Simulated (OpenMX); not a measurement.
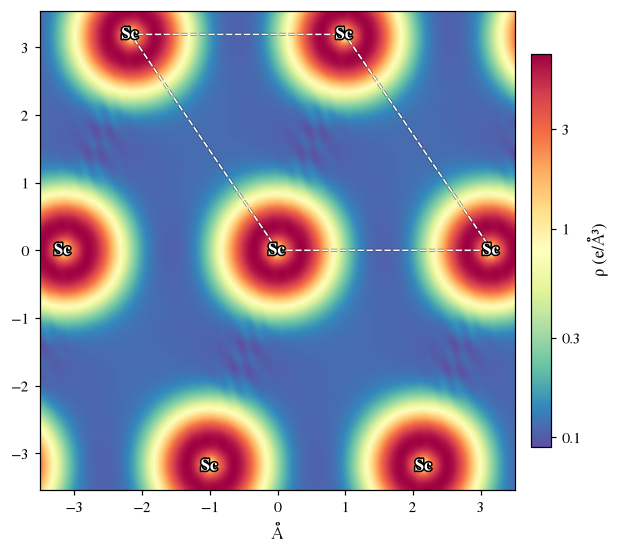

Figure 1: Sc. Valence electron density on the (101̄) plane of the conventional cell.

Space group P-1; a structure from a database of computed crystals, not necessarily the ambient phase; changed on purpose from its base cell (cell strained at random at fixed volume).

All numbers below come from OpenMX Kohn-Sham DFT of a periodic cell, PBE, OpenMX 2013 PBE set in OpenMX 3.8.5.

Core electrons are replaced by pseudopotentials, and the valence fields are smoothed inside the atomic spheres.

The calculation's input:

```
System.CurrrentDirectory             ./
System.Name                          Sc
DATA.PATH                            ./DFT_DATA13
level.of.stdout                      1
level.of.fileout                     1
Species.Number                       1
<Definition.of.Atomic.Species
  Sc  Sc7.0-s3p2d2           Sc_PBE13
Definition.of.Atomic.Species>

Atoms.Number                         1
Atoms.SpeciesAndCoordinates.Unit     FRAC
<Atoms.SpeciesAndCoordinates
    1  Sc    0.0030600000    0.0053100000   -0.0057490000   5.500  5.500
Atoms.SpeciesAndCoordinates>

Atoms.UnitVectors.Unit               Ang
<Atoms.UnitVectors
    -2.0016830000    1.9652080000    1.8152850000
     1.9170970000   -1.8942550000    1.6416690000
     1.9374800000    1.8300520000   -1.7360850000
Atoms.UnitVectors>

scf.XcType                           GGA-PBE
scf.SpinPolarization                 off
scf.ElectronicTemperature            580.226
scf.energycutoff                     400.0
scf.maxIter                          100
scf.EigenvalueSolver                 band
scf.Kgrid                            7 7 7
scf.Mixing.Type                      rmm-diisk
scf.Init.Mixing.Weight               0.05
scf.Min.Mixing.Weight                0.001
scf.Max.Mixing.Weight                0.3
scf.Mixing.History                   25
scf.Mixing.StartPulay                8
scf.criterion                        1.0e-8
scf.stress.tensor                    on
MD.Type                              nomd
```

Command:

```sh
openmx Sc.dat -nt 1 > Sc.std
```

Below, planes, directions and counts refer to the conventional cell (a = 3.16 Å, b = 3.16 Å, c = 3.18 Å, α = 113.93°, β = 105.03°, γ = 106.15°).

> What do the fields say about this system?

Atoms in the plane: Sc.
Sc–Sc (3.16 Å): ρ is about 0.11 e/Å³ halfway.
Sc–Sc (3.34 Å): the density is about 0.1 e/Å³ at the midpoint.
Between the atoms the lowest density in this plane is 0.09 e/Å³.

Cost: the PBE single point behind this needed 23 s (wall time) on one thread of Arm Neoverse V1. The host was shared with other jobs.
